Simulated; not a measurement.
# Majority and minority states of Cs₂NaFeCl₆

Cs₂NaFeCl₆, cubic, space group Fm3̄m (No. 225), with a = 10.340 Å. An RPBE calculation by the program (a plane-wave cutoff of 420 eV and 4 × 4 × 4 k-points); the density of states was taken on 8 × 8 × 8 k-points. Moments: Fe 3.9 μB, on a single atom of the cell. Other orders can lie lower.

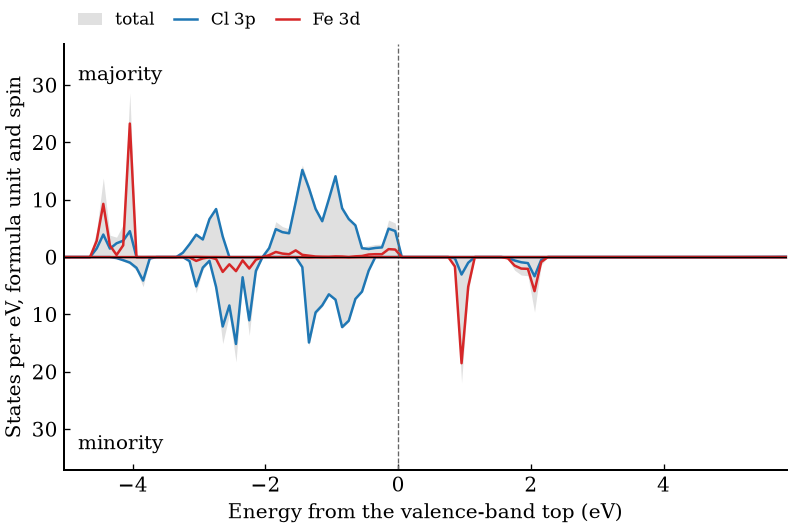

Filled majority states outnumber filled minority ones by 5.00 per formula unit: that is the net spin moment in μB. The gap is 0.9 eV wide, both spins counted. Averaged over filled and empty states, the Fe 3d states of the two spins are centred at −3.7 and 0.4 eV, an exchange splitting of 4.1 eV.

RPBE as a rule gives too small a gap.

Cost of the run (SCF, bands and DOS, RPBE, spin-polarised, Cs2NaFeCl6, 10 atoms, k-mesh 4×4×4, cutoff 420 eV, dense mesh 8×8×8): 37 s of wall time on 4 threads of Intel Xeon Platinum 8581C at 2.10GHz (Emerald Rapids), shared host.
